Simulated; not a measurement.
**Geometry relaxation of C₆H₂MoO₆**

C₆H₂MoO₆ (Mo(C(OH)H)(CO)5), computed with RKS r2SCAN-D4/def2-SVP.

The geometry: GFN2-xTB start. Figures and captions count atoms from 1; the log counts them from 0 in places.

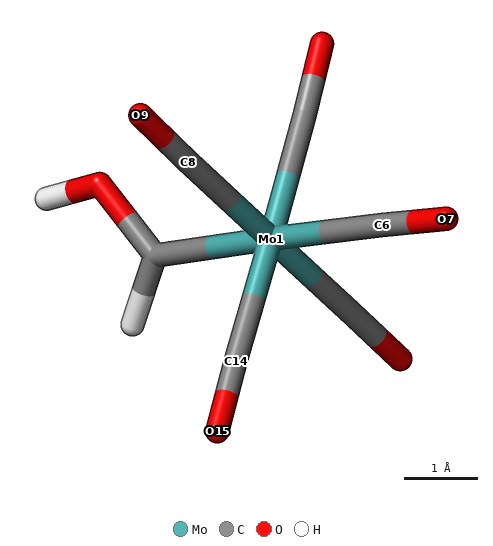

Fig. 1: The structure as given in the input (stick view, seen at a tilt; atoms are numbered from 1 in the order of the input). Sticks mark near contacts.

### Results in brief

```tsv
quantity	value
outcome	converged
total energy	−20371.9477 eV
mean-field energy	−20371.7888 eV
dispersion energy	−0.1589 eV
HOMO	−5.71 eV
LUMO	−3.08 eV
largest force (length of the vector) at the end	0.026 eV/Å
dipole moment	4.67 D
hardware	4 threads of Intel Xeon @ 2.50GHz, 180 GiB of memory available, shared host
wall time	75 s (CPU time 4.3 min)
peak memory	0.38 GiB
```

### Input
```yaml
crystal:
  periodic: [false, false, false]
  atoms:
    - {symbol: Mo, position_ang: [-0.052300, -0.056760, -0.419280]}
    - {symbol: C, position_ang: [-0.066450, -0.063130, 1.651630]}
    - {symbol: O, position_ang: [0.678450, 0.735170, 2.353280]}
    - {symbol: H, position_ang: [-0.686230, -0.723240, 2.297950]}
    - {symbol: H, position_ang: [0.606870, 0.662190, 3.325740]}
    - {symbol: C, position_ang: [-0.062800, -0.075690, -2.397320]}
    - {symbol: O, position_ang: [-0.085360, -0.103040, -3.535040]}
    - {symbol: C, position_ang: [1.921140, -0.011290, -0.391370]}
    - {symbol: O, position_ang: [3.055720, 0.051580, -0.365170]}
    - {symbol: C, position_ang: [-2.024060, -0.079140, -0.423260]}
    - {symbol: O, position_ang: [-3.161330, -0.110210, -0.433450]}
    - {symbol: C, position_ang: [0.003970, 1.916540, -0.403170]}
    - {symbol: O, position_ang: [0.075630, 3.050750, -0.394370]}
    - {symbol: C, position_ang: [-0.083720, -2.028250, -0.422720]}
    - {symbol: O, position_ang: [-0.119540, -3.165460, -0.443440]}
basis:
  gaussian: {orbitals: def2-SVP}
hamiltonian: {xc: r2scan, dispersion: d4}
scf: {lower_state_search: "off"}
output: {orbitals: {seedname: orbitals}}
relax: {f_tol: 0.03, max_steps: 70}
```

Launched with:
```bash
dft run in.yaml --threads 4 --pin off --events-out ev --progress --plain --max-ram 9574MiB
```

### Log
```
Functional definition: r2SCAN
  name "r2SCAN"
  cite "Furness, Kaplan, Ning, Perdew & Sun, J. Phys. Chem. Lett. 11, 8208 (2020) doi:10.1021/acs.jpclett.0c02405"
  cite "Furness, Kaplan, Ning, Perdew & Sun, J. Phys. Chem. Lett. 11, 9248 (2020) doi:10.1021/acs.jpclett.0c03077"
  parent r2scan
  parameter k0 = 0.174
  parameter k1 = 0.065
  parameter a1 = 4.9479
  exchange = r2scan_x(k0 = k0, k1 = k1, a1 = a1)
  correlation = r2scan_c
these checks for a lower state are left out or cut short: stability, starts, cluster_reference, orbital_swaps, neighbouring_geometries, increment
2225 factors; their error is unknown
mean field evaluation 1: about -20359.8766 eV, gradient 7.3e1 eV
mean field evaluation 2: about -20333.2636 eV, gradient 1.2e2 eV
mean field evaluation 4: about -20370.7377 eV, gradient 1.7e1 eV
mean field evaluation 8: about -20371.3729 eV, gradient 5.3e-1 eV
mean field evaluation 16: about -20371.3134 eV, gradient 1.1e-2 eV
mean field -20371.31339904 eV, -748.6319592424 hartree, gradient 5.7e-6 eV, S^2 0.000000; 0 other end points of the search recorded, 0 dependent functions left out
the calculation of the forces begins
reference -20371.31342258 eV, -748.6319601076 hartree; 50, 50 occupied and 159, 159 virtual orbitals, 2225 factors
relax step   1: F+E_penalty+E_count = -20371.47780248 eV  Δ(F+E_penalty+E_count) = +0.000e0 eV  max|allowed force component| = 1.842e0 eV/Å  Δτ_max = 0.0000 Å  (25 SCF iters, accepted)
these checks for a lower state are left out or cut short: stability, starts, cluster_reference, orbital_swaps, neighbouring_geometries, increment
2225 factors; their error is unknown
mean field evaluation 32: about -20371.7668 eV, gradient 4.0e-1 eV
mean field -20371.76771427 eV, -748.6486550194 hartree, gradient 2.5e-6 eV, S^2 0.000000; 0 other end points of the search recorded, 0 dependent functions left out
the calculation of the forces begins
reference -20371.76773691 eV, -748.6486558512 hartree; 50, 50 occupied and 159, 159 virtual orbitals, 2225 factors
relax step   2: F+E_penalty+E_count = -20371.92623234 eV  Δ(F+E_penalty+E_count) = -4.484e-1 eV  max|allowed force component| = 4.948e-1 eV/Å  Δτ_max = 0.1109 Å  (22 SCF iters, accepted)
these checks for a lower state are left out or cut short: stability, starts, cluster_reference, orbital_swaps, neighbouring_geometries, increment
2225 factors; their error is unknown
mean field -20371.78168979 eV, -748.6491686103 hartree, gradient 2.7e-6 eV, S^2 0.000000; 0 other end points of the search recorded, 0 dependent functions left out
the calculation of the forces begins
reference -20371.78171244 eV, -748.6491694427 hartree; 50, 50 occupied and 159, 159 virtual orbitals, 2225 factors
relax step   3: F+E_penalty+E_count = -20371.94057016 eV  Δ(F+E_penalty+E_count) = -1.434e-2 eV  max|allowed force component| = 2.604e-1 eV/Å  Δτ_max = 0.0406 Å  (22 SCF iters, accepted)
these checks for a lower state are left out or cut short: stability, starts, cluster_reference, orbital_swaps, neighbouring_geometries, increment
2225 factors; their error is unknown
mean field -20371.78604491 eV, -748.6493286580 hartree, gradient 2.8e-6 eV, S^2 0.000000; 0 other end points of the search recorded, 0 dependent functions left out
the calculation of the forces begins
reference -20371.78606756 eV, -748.6493294903 hartree; 50, 50 occupied and 159, 159 virtual orbitals, 2225 factors
relax step   4: F+E_penalty+E_count = -20371.94507671 eV  Δ(F+E_penalty+E_count) = -4.507e-3 eV  max|allowed force component| = 2.052e-1 eV/Å  Δτ_max = 0.0312 Å  (23 SCF iters, accepted)
these checks for a lower state are left out or cut short: stability, starts, cluster_reference, orbital_swaps, neighbouring_geometries, increment
2225 factors; their error is unknown
mean field -20371.78715827 eV, -748.6493695731 hartree, gradient 2.9e-6 eV, S^2 0.000000; 0 other end points of the search recorded, 0 dependent functions left out
the calculation of the forces begins
reference -20371.78718090 eV, -748.6493704048 hartree; 50, 50 occupied and 159, 159 virtual orbitals, 2225 factors
relax step   5: F+E_penalty+E_count = -20371.94616936 eV  Δ(F+E_penalty+E_count) = -1.093e-3 eV  max|allowed force component| = 1.565e-1 eV/Å  Δτ_max = 0.0265 Å  (24 SCF iters, accepted)
these checks for a lower state are left out or cut short: stability, starts, cluster_reference, orbital_swaps, neighbouring_geometries, increment
2225 factors; their error is unknown
mean field evaluation 64: about -20371.7886 eV, gradient 1.1e-6 eV
mean field -20371.78864459 eV, -748.6494241943 hartree, gradient 1.1e-6 eV, S^2 0.000000; 0 other end points of the search recorded, 0 dependent functions left out
the calculation of the forces begins
reference -20371.78866721 eV, -748.6494250257 hartree; 50, 50 occupied and 159, 159 virtual orbitals, 2225 factors
relax step   6: F+E_penalty+E_count = -20371.94758768 eV  Δ(F+E_penalty+E_count) = -1.418e-3 eV  max|allowed force component| = 4.433e-2 eV/Å  Δτ_max = 0.0121 Å  (26 SCF iters, accepted)
these checks for a lower state are left out or cut short: stability, starts, cluster_reference, orbital_swaps, neighbouring_geometries, increment
2225 factors; their error is unknown
mean field -20371.78876462 eV, -748.6494286054 hartree, gradient 1.1e-6 eV, S^2 0.000000; 0 other end points of the search recorded, 0 dependent functions left out
the calculation of the forces begins
reference -20371.78878724 eV, -748.6494294366 hartree; 50, 50 occupied and 159, 159 virtual orbitals, 2225 factors
relax step   7: F+E_penalty+E_count = -20371.94770713 eV  Δ(F+E_penalty+E_count) = -1.195e-4 eV  max|allowed force component| = 2.363e-2 eV/Å  Δτ_max = 0.0025 Å  (27 SCF iters, accepted)
```

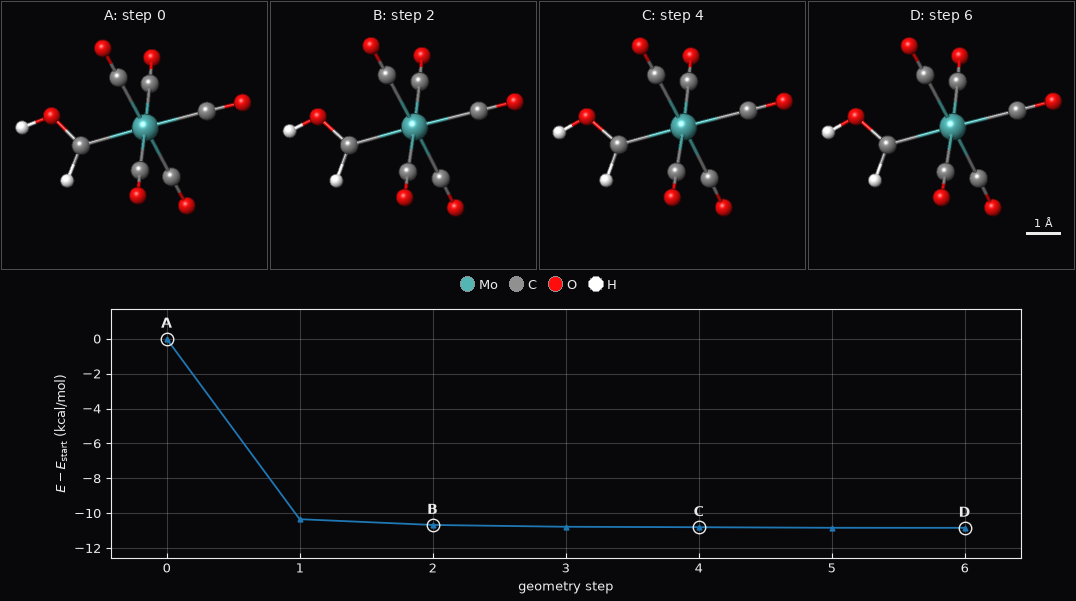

Fig. 2: Frames of the relaxation (ball-and-stick view, seen at a tilt) above the curves, on which the letters mark them (the first geometry is step 0 here and step 1 in the log).

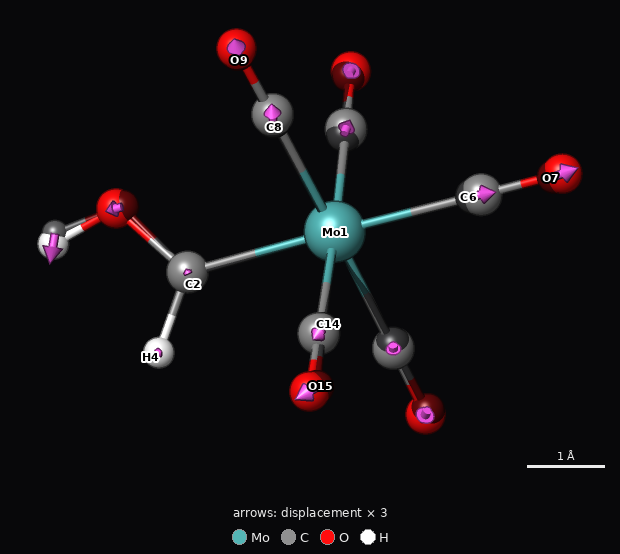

Fig. 3: Start (faint) and end (solid) with the displacements as pink arrows, magnified 3 times (ball-and-stick view, seen at a tilt). The two geometries are laid on each other by the best rigid fit. After 6 geometry steps the energy has fallen by 10.8 kcal/mol. The largest force component goes from 1.8 to 0.024 eV/Å. H5 moves most after the best rigid fit: 0.14 Å. By element the largest moves are H 0.14 Å, O 0.12 Å, C 0.11 Å, Mo 0.02 Å. Among the contacts that change: Mo1–C6 1.978 → 2.072 Å, Mo1–C10 1.972 → 2.051 Å, C2–O3 1.298 → 1.322 Å, Mo1–C2 2.071 → 2.092 Å. Among the angles that change: C2–O3–H5 116.7° → 112.4°, Mo1–C2–O3 122.3° → 126.2°, Mo1–C2–H4 125.9° → 123.3°. (Atoms are counted from 1 in the order of the input.)

```
Total energy: -20371.94772975 eV, -748.6552704661 hartree
Atom 0 at    -0.043101    -0.048878    -0.435235 Å, force     0.000774    -0.003416    -0.023625 eV/Å
Atom 1 at    -0.046420    -0.045191     1.657166 Å, force    -0.016253    -0.012515     0.015197 eV/Å
Atom 2 at     0.673361     0.742436     2.438091 Å, force     0.015016     0.015357    -0.000970 eV/Å
Atom 3 at    -0.677970    -0.729167     2.269417 Å, force     0.008574     0.005410    -0.004881 eV/Å
Atom 4 at     0.514425     0.572418     3.382925 Å, force    -0.007205    -0.006475    -0.005314 eV/Å
Atom 5 at    -0.068477    -0.083522    -2.506685 Å, force     0.001808     0.002906     0.010271 eV/Å
Atom 6 at    -0.077561    -0.097382    -3.656933 Å, force    -0.000132    -0.000730    -0.002103 eV/Å
Atom 7 at     2.010018    -0.008264    -0.420854 Å, force    -0.001849    -0.001327     0.001163 eV/Å
Atom 8 at     3.159026     0.028555    -0.393717 Å, force     0.000315     0.001485     0.000795 eV/Å
Atom 9 at    -2.093683    -0.062960    -0.396912 Å, force     0.000410     0.000848    -0.000527 eV/Å
Atom 10 at    -3.244496    -0.076802    -0.365054 Å, force     0.000034    -0.000618     0.001249 eV/Å
Atom 11 at     0.008746     2.003010    -0.425257 Å, force    -0.001173    -0.003069     0.004272 eV/Å
Atom 12 at     0.051050     3.152070    -0.403459 Å, force     0.001145     0.000671     0.001552 eV/Å
Atom 13 at    -0.071470    -2.097725    -0.388928 Å, force    -0.001085     0.002072     0.000642 eV/Å
Atom 14 at    -0.093457    -3.248576    -0.354555 Å, force    -0.000380    -0.000598     0.002282 eV/Å
Dipole moment:    -0.034270    -0.035017     0.971126 e Å
Checks for a lower state left out: stability, starts, cluster_reference, orbital_swaps, neighbouring_geometries, increment
```

### Trajectory as extended XYZ (Å, eV, eV/Å), 7 frames, from step=1 to step=7
```
15
Properties=species:S:1:pos:R:3:forces:R:3 step=1 energy=-20371.47780
Mo   -0.0523   -0.0568   -0.4193   -0.1240  -0.1337   0.7553
C    -0.0664   -0.0631    1.6516   -0.4424  -0.4784   0.2642
O     0.6784    0.7352    2.3533    0.7676   0.8276   0.8263
H    -0.6862   -0.7232    2.2980   -0.0266  -0.0271   0.0648
H     0.6069    0.6622    3.3257   -0.1890  -0.2038  -0.1700
C    -0.0628   -0.0757   -2.3973   -0.0033  -0.0016  -0.0748
O    -0.0854   -0.1030   -3.5350   -0.0070  -0.0152  -1.7530
C     1.9211   -0.0113   -0.3914    0.0747   0.0087  -0.0172
O     3.0557    0.0516   -0.3652    1.8200   0.0596   0.0502
C    -2.0241   -0.0791   -0.4233   -0.0952   0.0176   0.0312
O    -3.1613   -0.1102   -0.4335   -1.8238  -0.0350  -0.0065
C     0.0040    1.9165   -0.4032    0.0091   0.0418  -0.0257
O     0.0756    3.0507   -0.3944    0.0699   1.8415   0.0375
C    -0.0837   -2.0282   -0.4227    0.0113  -0.0889   0.0244
O    -0.1195   -3.1655   -0.4434   -0.0412  -1.8132  -0.0065
15
Properties=species:S:1:pos:R:3:forces:R:3 step=2 energy=-20371.92623
Mo   -0.0522   -0.0572   -0.4366    0.1357   0.1386   0.4948
C    -0.0407   -0.0375    1.6938   -0.2682  -0.2706  -0.3533
O     0.6853    0.7453    2.4573    0.3149   0.3326   0.1769
H    -0.6766   -0.7150    2.3096    0.0159   0.0094  -0.0012
H     0.5660    0.6202    3.4199   -0.1368  -0.1458  -0.2574
C    -0.0678   -0.0815   -2.4930   -0.0958  -0.0987  -0.2059
O    -0.0881   -0.1069   -3.6453    0.0501   0.0517   0.1595
C     2.0018   -0.0054   -0.4103    0.1327   0.0003  -0.0354
O     3.1517    0.0519   -0.3838   -0.1785  -0.0232   0.0119
C    -2.1049   -0.0790   -0.4201   -0.1070  -0.0231  -0.0002
O    -3.2574   -0.1066   -0.4160    0.1621   0.0195   0.0134
C     0.0105    1.9961   -0.4232    0.0066   0.1270  -0.0382
O     0.0755    3.1459   -0.4115   -0.0279  -0.1762   0.0190
C    -0.0850   -2.1088   -0.4190   -0.0232  -0.1053  -0.0038
O    -0.1182   -3.2614   -0.4217    0.0195   0.1636   0.0200
15
Properties=species:S:1:pos:R:3:forces:R:3 step=3 energy=-20371.94057
Mo   -0.0420   -0.0463   -0.4316   -0.1514  -0.1163   0.1898
C    -0.0560   -0.0487    1.6740   -0.0591  -0.1465  -0.1929
O     0.6741    0.7351    2.4366    0.2197   0.2604   0.1957
H    -0.6850   -0.7310    2.2909   -0.0043   0.0215  -0.0075
H     0.5459    0.5970    3.3934   -0.0919  -0.0980  -0.1048
C    -0.0714   -0.0859   -2.4917    0.0457   0.0308  -0.1879
O    -0.0857   -0.1058   -3.6433   -0.0122  -0.0069   0.0994
C     2.0120   -0.0085   -0.4152    0.0420   0.0589   0.0076
O     3.1615    0.0370   -0.3894   -0.0718  -0.0283  -0.0016
C    -2.0942   -0.0680   -0.4045   -0.0513   0.0164  -0.0193
O    -3.2459   -0.0915   -0.3908    0.0856   0.0014   0.0154
C     0.0072    2.0068   -0.4263    0.0624   0.0408  -0.0001
O     0.0597    3.1563   -0.4131   -0.0307  -0.0719   0.0047
C    -0.0753   -2.0973   -0.3997    0.0158  -0.0488  -0.0181
O    -0.1049   -3.2491   -0.3892    0.0017   0.0865   0.0196
15
Properties=species:S:1:pos:R:3:forces:R:3 step=4 energy=-20371.94508
Mo   -0.0410   -0.0477   -0.4312    0.0483  -0.0942  -0.0218
C    -0.0421   -0.0540    1.6592   -0.2052   0.0480   0.0091
O     0.6744    0.7352    2.4359    0.1586   0.0988   0.0857
H    -0.6936   -0.7218    2.2687    0.0582  -0.0287   0.0104
H     0.5188    0.5839    3.3850   -0.0460  -0.0510  -0.0347
C    -0.0692   -0.0840   -2.4978   -0.0241   0.0341  -0.0851
O    -0.0834   -0.0997   -3.6485    0.0109  -0.0115   0.0253
C     2.0119   -0.0084   -0.4196   -0.0035   0.0130  -0.0023
O     3.1610    0.0287   -0.3954    0.0060  -0.0026   0.0017
C    -2.0918   -0.0631   -0.3951    0.0185  -0.0079  -0.0023
O    -3.2426   -0.0818   -0.3696   -0.0137   0.0059   0.0066
C     0.0090    2.0043   -0.4253    0.0039  -0.0109   0.0183
O     0.0515    3.1534   -0.4077   -0.0009   0.0078  -0.0007
C    -0.0687   -2.0969   -0.3907   -0.0188   0.0033  -0.0259
O    -0.0942   -3.2479   -0.3679    0.0079  -0.0041   0.0156
15
Properties=species:S:1:pos:R:3:forces:R:3 step=5 energy=-20371.94617
Mo   -0.0432   -0.0477   -0.4332    0.0009   0.1128  -0.1169
C    -0.0501   -0.0380    1.6521    0.0539  -0.1565   0.1308
O     0.6732    0.7402    2.4397   -0.0152   0.0531  -0.0081
H    -0.6733   -0.7358    2.2589   -0.0111   0.0611  -0.0016
H     0.5122    0.5644    3.3832   -0.0047  -0.0114  -0.0154
C    -0.0682   -0.0823   -2.5058    0.0054  -0.0452   0.0172
O    -0.0769   -0.1000   -3.6558   -0.0019   0.0181  -0.0178
C     2.0097   -0.0067   -0.4206   -0.0309  -0.0338   0.0112
O     3.1585    0.0249   -0.3938    0.0379   0.0169  -0.0010
C    -2.0933   -0.0591   -0.3939    0.0269  -0.0280  -0.0139
O    -3.2438   -0.0736   -0.3624   -0.0396   0.0089   0.0061
C     0.0090    2.0039   -0.4266   -0.0219  -0.0245  -0.0012
O     0.0469    3.1529   -0.4076    0.0130   0.0331   0.0039
C    -0.0693   -2.0963   -0.3850   -0.0182   0.0390   0.0050
O    -0.0915   -3.2467   -0.3491    0.0056  -0.0437   0.0018
15
Properties=species:S:1:pos:R:3:forces:R:3 step=6 energy=-20371.94759
Mo   -0.0428   -0.0483   -0.4342    0.0016   0.0077  -0.0443
C    -0.0469   -0.0445    1.6569   -0.0232  -0.0389   0.0383
O     0.6733    0.7409    2.4391    0.0276   0.0351   0.0037
H    -0.6791   -0.7297    2.2676    0.0113   0.0150  -0.0056
H     0.5149    0.5717    3.3842   -0.0137  -0.0143  -0.0121
C    -0.0687   -0.0835   -2.5058    0.0028  -0.0014   0.0056
O    -0.0782   -0.0983   -3.6561   -0.0004   0.0012   0.0011
C     2.0105   -0.0079   -0.4206   -0.0100  -0.0055   0.0031
O     3.1595    0.0277   -0.3941    0.0059   0.0039   0.0005
C    -2.0935   -0.0623   -0.3961    0.0086  -0.0036  -0.0029
O    -3.2443   -0.0766   -0.3652   -0.0059   0.0011   0.0027
C     0.0088    2.0038   -0.4259   -0.0043  -0.0105   0.0048
O     0.0501    3.1528   -0.4057    0.0031   0.0056   0.0018
C    -0.0707   -2.0974   -0.3885   -0.0045   0.0114   0.0000
O    -0.0929   -3.2482   -0.3555    0.0010  -0.0068   0.0033
15
Properties=species:S:1:pos:R:3:forces:R:3 step=7 energy=-20371.94771
Mo   -0.0431   -0.0489   -0.4352    0.0008  -0.0034  -0.0236
C    -0.0464   -0.0452    1.6572   -0.0163  -0.0125   0.0152
O     0.6734    0.7424    2.4381    0.0150   0.0154  -0.0010
H    -0.6780   -0.7292    2.2694    0.0086   0.0054  -0.0049
H     0.5144    0.5724    3.3829   -0.0072  -0.0065  -0.0053
C    -0.0685   -0.0835   -2.5067    0.0018   0.0029   0.0103
O    -0.0776   -0.0974   -3.6569   -0.0001  -0.0007  -0.0021
C     2.0100   -0.0083   -0.4209   -0.0018  -0.0013   0.0012
O     3.1590    0.0286   -0.3937    0.0003   0.0015   0.0008
C    -2.0937   -0.0630   -0.3969    0.0004   0.0008  -0.0005
O    -3.2445   -0.0768   -0.3651    0.0000  -0.0006   0.0012
C     0.0087    2.0030   -0.4253   -0.0012  -0.0031   0.0043
O     0.0510    3.1521   -0.4035    0.0011   0.0007   0.0016
C    -0.0715   -2.0977   -0.3889   -0.0011   0.0021   0.0006
O    -0.0935   -3.2486   -0.3546   -0.0004  -0.0006   0.0023
```

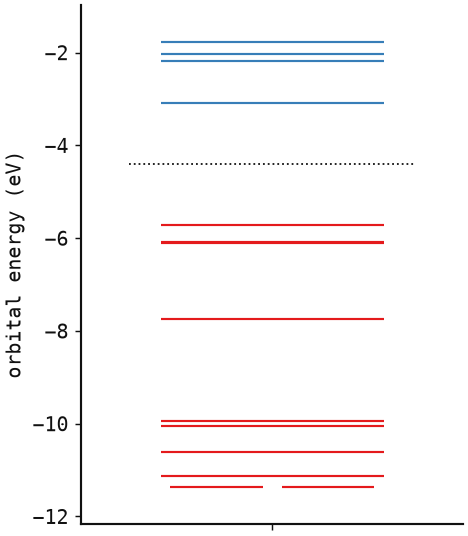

Fig. 4: Orbital energies near the frontier; the dotted line parts filled from empty levels, and levels within 0.02 eV of each other stand side by side. Highest filled −5.71 eV, lowest empty −3.08 eV, 2.63 eV apart.

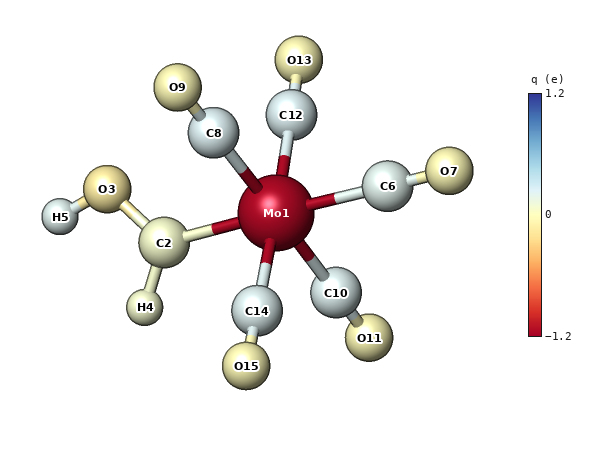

Fig. 5: Mulliken charges, as the colour of each atom (ball-and-stick view, seen at a tilt; atoms are numbered from 1 in the order of the input). By element: Mo −1.14, C +0.06 to +0.23, O −0.13 to −0.03 and H +0.07 to +0.21 e.
